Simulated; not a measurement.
# Si vacancy in Si: how the atoms around it move

A Si vacancy in Si, a crystal with space group Fd3̄m: charge state −2, in a supercell of 53 atoms. The atoms were relaxed with PBEsol.

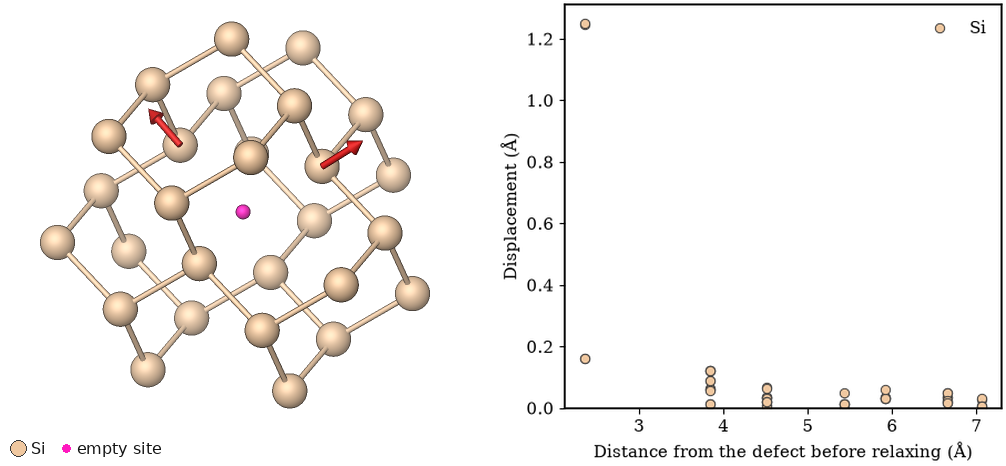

Left: the surroundings of the defect before relaxing, with arrows that show the displacements. Right: how far each atom moves.

The nearest neighbours of the empty site are four Si. Some of them move toward it and others away: Si from 2.35 Å to 2.20–3.60 Å. The largest displacement is 1.25 Å; beyond 5.8 Å, half the shortest distance between a defect and its periodic image, no atom moves by more than 0.07 Å.

Run time: 43 s on 4 threads of Arm Neoverse V2, shared host (relaxation of atoms, PBEsol, Si, 53 atoms, charge -2, k-mesh 1×1×1, cutoff 420 eV).
